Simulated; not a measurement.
## VN: field-gradient calculation

System: VN (Fm-3m, 2 atoms in the cell).
Method: DFT, PBE, plane waves, PAW, spin-polarised.

The structure derives from an entry of the Crystallography Open Database. Figures and captions count atoms from 1; the log counts them from 0 in places.

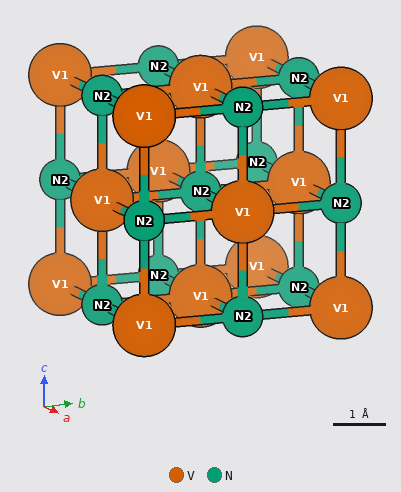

The input geometry (ball-and-stick view of the cell 4 times as large as that of the calculation, set on its symmetry axes, seen slightly off an axis; atoms are numbered from 1 in the order of the input).

**Summary**

```json
{"quantity": "outcome", "value": "converged"}
{"quantity": "space group (tolerance 0.01 Å)", "value": "Fm-3m (225)"}
{"quantity": "electrons treated", "value": "18"}
{"quantity": "free energy", "value": "−3298.3582 eV"}
{"quantity": "Fermi energy", "value": "18.367 eV"}
{"quantity": "net moment of the cell", "value": "0.00 μB"}
{"quantity": "integrated absolute moment", "value": "0.00 μB"}
{"quantity": "pressure", "value": "−2.51 GPa"}
{"quantity": "field gradient V_zz (10²¹ V/m²)", "value": "zero at all sites"}
{"quantity": "largest force (length of the vector)", "value": "under 0.001 eV/Å"}
{"quantity": "hardware", "value": "1 thread of Intel Xeon @ 2.50GHz (Skylake/Cascade Lake), 64 GiB of memory available, shared host"}
{"quantity": "wall time", "value": "13 s"}
{"quantity": "peak memory", "value": "0.5 GiB"}
```

**Notes**

Settings chosen away from the usual ones: scf.convergence.dr2_threshold = 1e-08. The program warns: some starting moments were not kept; the SCF threshold is looser than advised for the printed stress.

**The input**
```yaml
crystal:
  lattice:
    - [0.0, 2.064, 2.064]
    - [2.064, 0.0, 2.064]
    - [2.064, 2.064, 0.0]
  atoms:
    - { symbol: V, position: [0.0, 0.0, 0.0], spin: 2.0 }
    - { symbol: "N", position: [0.5, 0.5, 0.5] }
magnetization:
  spin_polarized: true
kpoints:
  mp_grid: { grid: [19, 19, 19] }
scf:
  occupations: { method: fermi_dirac, width: 0.05 }
  convergence: { dr2_threshold: 1.0e-08 }
hamiltonian:
  xc: pbe
  pseudopotentials: { kind: paw }
output:
  forces: true
  stress: true
  populations: true
  efg:
    quadrupole_moments_barn: { V: -0.052, "N": 0.02044 }
    contact_densities: true
```

Launched with:
```bash
dft run input.yaml --threads 1 --pin off --max-ram 3072MiB --backend cpu --events-out ev --progress --plain --runs-dir out
```

**Output**
```
Warning: output.stress: scf.convergence.dr2_threshold = 1e-8 eV is looser than the 2e-10 eV advised for a printed stress (1e-10 eV for each atom of the cell: 2). What an SCF threshold leaves in a stress goes as its square root, and in the free energy as the threshold itself, and one threshold admits the most on a small cell: of the crystals measured, under no hybrid functional and no lock of the moments, on runs that ended without the residual-converged pass, on stresses that held no estimate of that error, the worst erred by over 100 MPa in a component at 1e-7 eV an atom and by under 5 at 1e-10. Set scf.convergence.dr2_threshold to 2e-10 eV or tighter. The threshold is an SCF's pass mark: one that does not reach it within its budget of iterations ends unconverged, or closes short of it on a stop that the run arms, and scf.convergence.dr2_threshold's page says what that costs each kind of run
Engine: dft, x86_64-unknown-linux-gnu
Pseudopotentials: kind: paw
Pseudopotential: V, paw, valence charge 13, recommended cutoff 420 eV (normal), V.paw
Pseudopotential: N, paw, valence charge 5, recommended cutoff 420 eV (normal), N.paw
Functional definition: PBE
  parameter kappa = 0.804
  parameter beta = 0.06672455060314922
  exchange = pbe_x(kappa = kappa, mu = beta*pi^2/3)
  correlation = pbe_c(beta = beta)
Crystal: 2 atoms, lattice volume = 17.586 Å³
Basis set: ecut = 420 eV, 331 PW (Γ), exchange–correlation on 40×40×40 points (8 copies of the dense FFT grid, shifted against one another)
Bands: 14, of which v1, the nominal top of the filled ones, is band 9 counted from 1 (8 counted from 0)
Symmetry: 48 space group operations
Space group: Fm-3m (ITA 225), of the structure as read, at distance tolerance 2.6e-5 Å
Magnetic group: BNS 225.116 (UNI 1618), of the structure as read, at distance tolerance 2.6e-5 Å
k-points: 220 of 6859
Non-local potential: V, projectors of the file, l = 0: 3, l = 1: 2, l = 2: 3, l = 3: 1
Non-local potential: N, projectors of the file, l = 0: 2, l = 1: 2, l = 2: 1
PAW form: soft (Blöchl's): semilocal exchange-correlation on the pseudo side does not see the compensation charge
PAW one-centre angular grid: V, 590 points (default); XC on 64 Gauss nodes
PAW one-centre angular grid: N, 110 points (default); XC on 64 Gauss nodes
Initial density: superposition of atomic densities (chi_scale 0.1, normalization cell, long waves kept (reshape's long-wave potential 0.00 eV rms))
Starting moments: Σ|m| = 2 μB on 1 of 2 sites
Initial wavefunctions: pseudopotential atomic-orbital guess
Functional: x = pbe(κ = 0.804, μ = 0.2195149727645171), c = pbe(β = 0.06672455060314922)
SCF iter   1: F=—  HF=-3299.304777 eV  |F-HF|=—  |Δ(HF+E_count)|=         —  Δρ=1.42e-1 (↑1.42e-1 ↓8.64e-2)  dr2=2.11e0  dr2_m=1.79e0  M=0.334 μB ∫|m|=0.380 μB  β_m=0.30  ethr=3.10e-3  ⟨swp⟩=4.1  Hψ=27023  notcnv=0
Mixer restart at iter 1: flushing history
preconditioner: auto → none  [metal: Δε(μ)=0.001 eV  Ē_g=11.207 eV  σ=0.050 eV  W_gap=0.00  n_scr=8 (ndim 8)  ℏωp=28.0 eV  f_vac=0.000  D(μ)=1.34/eV (n_scr^D=14)  sad-step TF]
SCF iter   2: F=—  HF=-3298.277369 eV  |F-HF|=—  |Δ(HF+E_count)|=    1.03e0  Δρ=8.57e-2 (↑8.57e-2 ↓6.73e-2)  dr2=3.79e-1  dr2_m=8.73e-1  M=0.334 μB ∫|m|=0.377 μB  β_m=0.53  ethr=3.10e-3  ⟨swp⟩=2.1  Hψ=11941  notcnv=0  defer=30
SCF iter   3: F=—  HF=-3298.315960 eV  |F-HF|=—  |Δ(HF+E_count)|=   3.86e-2  Δρ=3.23e-2 (↑3.23e-2 ↓1.97e-2)  dr2=8.46e-2  dr2_m=9.88e-2  M=0.222 μB ∫|m|=0.248 μB  β_m=0.55  ethr=2.10e-3  ⟨swp⟩=2.0  Hψ=8408  notcnv=0  defer=30
SCF iter   4: F=—  HF=-3298.353052 eV  |F-HF|=—  |Δ(HF+E_count)|=   3.71e-2  Δρ=9.13e-3 (↑3.66e-3 ↓9.13e-3)  dr2=1.08e-2  dr2_m=5.39e-3  M=0.108 μB ∫|m|=0.122 μB  β_m=0.78  ethr=4.70e-4  ⟨swp⟩=2.1  Hψ=9604  notcnv=0  defer=30
SCF iter   5: F=—  HF=-3298.356910 eV  |F-HF|=—  |Δ(HF+E_count)|=   3.86e-3  Δρ=4.00e-3 (↑4.00e-3 ↓2.13e-3)  dr2=5.93e-3  dr2_m=2.11e-4  M=0.033 μB ∫|m|=0.037 μB  β_m=0.77  ethr=5.98e-5  ⟨swp⟩=2.7  Hψ=13220  notcnv=0
SCF iter   6: F=—  HF=-3298.358069 eV  |F-HF|=—  |Δ(HF+E_count)|=   1.16e-3  Δρ=2.18e-3 (↑2.18e-3 ↓1.43e-3)  dr2=2.32e-3  dr2_m=4.30e-5  M=0.015 μB ∫|m|=0.016 μB  β_m=0.84  ethr=3.29e-5  ⟨swp⟩=2.0  Hψ=9393  notcnv=0
SCF iter   7: F=—  HF=-3298.358225 eV  |F-HF|=—  |Δ(HF+E_count)|=   1.56e-4  Δρ=8.06e-4 (↑8.06e-4 ↓2.10e-4)  dr2=1.25e-4  dr2_m=2.72e-5  M=0.009 μB ∫|m|=0.010 μB  β_m=0.85  ethr=1.29e-5  ⟨swp⟩=2.1  Hψ=7659  notcnv=0
SCF iter   8: F=—  HF=-3298.358242 eV  |F-HF|=—  |Δ(HF+E_count)|=   1.74e-5  Δρ=1.71e-4 (↑1.71e-4 ↓1.35e-4)  dr2=3.35e-7  dr2_m=3.75e-6  M=0.002 μB ∫|m|=0.003 μB  β_m=0.93  ethr=6.92e-7  ⟨swp⟩=2.7  Hψ=9999  notcnv=0
SCF iter   9: F=—  HF=-3298.358237 eV  |F-HF|=—  |Δ(HF+E_count)|=   5.04e-6  Δρ=3.06e-5 (↑1.84e-5 ↓3.06e-5)  dr2=8.94e-8  dr2_m=8.44e-8  M=0.000 μB ∫|m|=0.000 μB  β_m=0.96  ethr=1.86e-9  ⟨swp⟩=2.2  Hψ=10426  notcnv=0
SCF iter  10: F=—  HF=-3298.358237 eV  |F-HF|=—  |Δ(HF+E_count)|=   1.01e-8  Δρ=4.33e-6 (↑4.33e-6 ↓2.80e-6)  dr2=3.22e-9  dr2_m=1.48e-9  M=0.000 μB ∫|m|=0.000 μB  β_m=0.98  ethr=4.97e-10  ⟨swp⟩=2.4  Hψ=8832  notcnv=0
SCF iter  11: F=—  HF=-3298.358237 eV  |F-HF|=—  |Δ(HF+E_count)|=  2.32e-11  Δρ=3.95e-7 (↑2.66e-7 ↓3.95e-7)  dr2=2.24e-11  dr2_m=1.30e-11  M=0.000 μB ∫|m|=0.000 μB  β_m=0.99  ethr=1.79e-11  ⟨swp⟩=2.3  Hψ=8426  notcnv=0
SCF iter  12: F=-3298.358237 eV  HF=-3298.358237 eV  |F-HF|=9.09e-13  |Δ(HF+E_count)|=  1.36e-12  Δρ=3.61e-8 (↑3.27e-8 ↓3.61e-8)  dr2=5.61e-13  dr2_m=5.86e-14  M=0.000 μB ∫|m|=0.000 μB  ethr=1.00e-12  ⟨swp⟩=1.0  Hψ=14148  notcnv=0
SCF 1 converged in 12 iterations: F = -3298.358237 eV  dr2 = 5.61e-13
  greatest PAW one-centre occupation: 1.000 electrons in one spin orbital (limit 2), on the V atom at site 0 (counted from 0), in its partial waves of l = 0
```

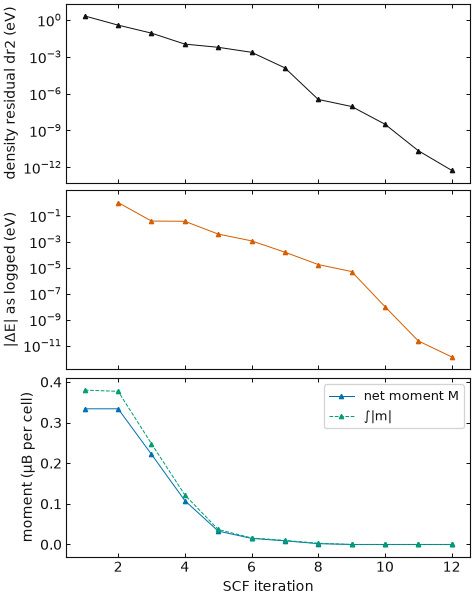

Convergence of the self-consistent field: density residual dr2, size of the energy change and magnetic moment against the SCF iteration. The residual falls at every step. The net moment goes from 0.3 to 0.0 μB per cell, and ∫|m| falls to zero.

```
WARN: the starting moments were not kept: the SCF closed with an absolute magnetisation of 8.1e-7 μB, where they sum to 2 μB in size (1 site). That is at most 0.1 of that sum. Measured as dr2_m measures the in/out step, that magnetisation stands 5.1e-13 eV from none, at or under the dr2_threshold of 1.0e-8 eV: it is no larger than a step whose dr2_m would equal this threshold. The system may hold no moment; this SCF shows only that its start led to no more than that. To try another start: raise the starting moments (crystal.atoms[].spin, magnetization.per_species, magnetization.initial_magnetization, or on a non-collinear deck that types none of these the spinor_matrix: blocks that start its atoms; where the total moment is fixed, keep their sum and leave initial_magnetization as it is; typed ones take the place of any that the run laid by itself, positive ones on a crystal's lanthanoids without a Hubbard term where scf.initial_density.shell_occupations: [] is typed) or, if the notice of its spin-set hold's release reads "site moments contracting" or "site moments show no strong build", lengthen the hold (scf.mixing.spin_hold: { on: { confirm: 4 } }). Each may lead to a state that holds a moment. A second SCF, from the converged charge density, with the starting moments and any scf.initial_density.shell_occupations laid on it anew, would have followed, and was not run: the deck does not ask for one (magnetization.retry_lost_moments is false, the default). To let it run, set magnetization.retry_lost_moments: true and run the deck again, where that key's refused combinations let it; where memory then withholds it, that run's warning says so.
SCF converged after 12 iterations
Magnetization: 0.0000 μB (9.0000 up, 9.0000 down)
Absolute magnetization: 0.0000 μB (∫|ρ↑−ρ↓|, with the PAW one-centre terms)
Spin contamination: 0.0000 ħ² per cell (⟨S²⟩ above its minimum at these occupations)
Per-site moments (μB) at R_I (Å): [(6.134338747717744e-7, 0.8513999999999999), (6.344407365728578e-8, 0.8513999999999999)]
Free energy (F): -3298.358237 eV
Harris-Foulkes:  -3298.358237 eV  (|F-HF|=9.09e-13)
Internal energy: -3298.343365 eV  (E = F + TS)
E sigma→0 (E₀):  -3298.350801 eV
Entropy (-TS):   -0.014873 eV (-7.436 meV/atom)
Fermi energy:    18.366741 eV
--- Per-component energies (eV) ---
  E_band       = -104.814743
  E_kinetic    = 469.236764
  E_local      = -959.833511  (includes V_loc(G=0)·N_el)
  E_nonlocal   = -1.555896
  E_hartree    = 423.182676
  E_xc         = -191.618526
  E_vxc        = -243.329033  (∫ρ·V_xc dr)
  E_paw        = -1239.319522  (= ΣΔE_a)
  E_vpaw       = -215.698741  (= ΣTr[D̂ρ^β])
  E_aug_tail   = 0.000346  (compensation charges beyond the density's cutoff)
  E_ewald      = -1798.435694
  E_smearing   = -0.014873  (= −TS)
  E_closure    = 0.000000  (closes the sum)
  Σ components = -3298.358237   (vs F -3298.358237, Δ=0.00e0)
--- Forces (eV/Å), atoms counted from 1 ---
  atom   1  V     -0.00000000     0.00000000     0.00000000
  atom   2  N      0.00000000    -0.00000000    -0.00000000
  max |Σ_I F_I| component: 1.14e-29 eV/Å
--- Stress (GPa, compression-positive) ---
       -2.512246      -0.000000       0.000000
        0.000000      -2.512246      -0.000000
        0.000000       0.000000      -2.512246
  P = ⅓ Tr σ = -2.5122 GPa (-25.122 kbar)
--- PAW observables at the nuclei: V_zz in 10²¹ V/m², potentials from the cell's mean, atoms counted from 1 ---
  atom   1  V  V_zz =    -0.000000   η = 0.0000   by run symmetry: forbidden   C_q = +0.0000 MHz
            electrostatic potential = -2697.903593 V   contact ρ = 66001.657308 e/Å³   contact ρ_s (e/Å³): all electrons -0.000001, valence -0.000000
  atom   2  N  V_zz =    +0.000000   η = 0.0000   by run symmetry: forbidden   C_q = +0.0000 MHz
            electrostatic potential = -522.899967 V   contact ρ = 1414.661347 e/Å³   contact ρ_s (e/Å³): all electrons +0.000000, valence +0.000000
--- Band table (eV; the first three rows and the last of 440) ---
  k-point 0 ↑: bands = ["-47.0411", "-20.6767", "-20.6767", "-20.6767", "0.4253", "16.1433", "16.1433", "16.1433", "16.8445", "16.8445", "16.8445", "17.9061", "17.9061", "24.2497"]
  k-point 1 ↑: bands = ["-47.0392", "-20.6903", "-20.6779", "-20.6779", "0.4817", "15.6885", "15.7848", "15.7848", "16.9498", "16.9498", "17.1379", "18.2444", "18.2444", "24.4011"]
  k-point 2 ↑: bands = ["-47.0336", "-20.7295", "-20.6815", "-20.6815", "0.6475", "14.8780", "15.1478", "15.1478", "17.1204", "17.1204", "17.5109", "18.9595", "18.9595", "24.8076"]
  k-point 219 ↓: bands = ["-46.9458", "-20.9737", "-20.9585", "-20.8433", "2.6601", "12.0750", "12.0990", "12.5366", "18.3345", "18.6393", "19.5814", "20.5366", "21.2506", "30.4707"]
--- Löwdin populations: 2 sites ---
  site symbol       q [e]    m [muB]
     0      V     12.1200     0.0000
     1      N      5.8031     0.0000
  spilling = 0.004272 (of n_electrons = 18.000000)
```

**File populations.tsv**
```
# site	symbol	l	j	q_up	q_dn
# orbitals = lowdin
# n_electrons = 18.000000
# spilling = 0.004272
0	V	0_3S	-	0.991126	0.991126
0	V	0_4S	-	0.195713	0.195713
0	V	1_3P	-	2.994430	2.994430
0	V	2_3D	-	1.878723	1.878722
1	N	0_2S	-	0.781532	0.781532
1	N	1_2P	-	2.120032	2.120032
```
